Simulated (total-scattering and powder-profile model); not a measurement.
# How small crystallites broaden the lines of InRh

InRh, cubic, space group Pm3̄m (No. 221); a = 3.196 Å. The lines were simulated for Co Kα₁ and Kα₂ radiation with everything equal but the crystallites: large ones, ones of 30 nm and 12 nm, and ones with a microstrain of 0.2 %. The left panel shows the shape that the simulation gives one line, without its neighbours; the right one shows the widths of all lines. All widths are those of the Kα₁ line alone; the Kα₂ line beside it widens the peak that is measured.

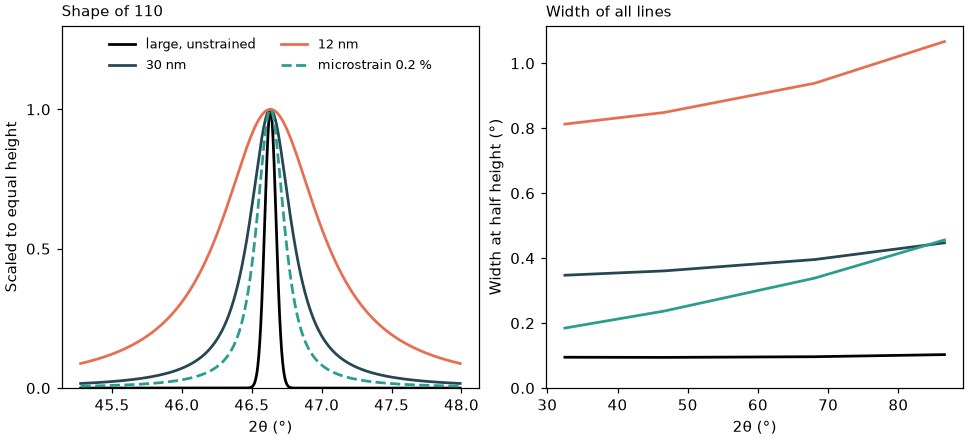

(110) at 46.6° is 0.094° wide for large, unstrained crystallites, which is the instrument's share, and 0.849° for crystallites of 12 nm. Scherrer's formula D = 0.9λ/(β cos θ), with the difference of 0.754° as β, gives 13.3 nm against the 12 nm put in; the two widths don't simply add, since the instrument's part is Gaussian and that of the size Lorentzian. Microstrain, a spread of the lattice constants, broadens lines by 4ε tan θ and so acts most at high angles (0.185° to 0.456° wide over this range at 0.2 %), while the size broadens them by 1/cos θ, nearly evenly at low angles. That difference tells the two apart.
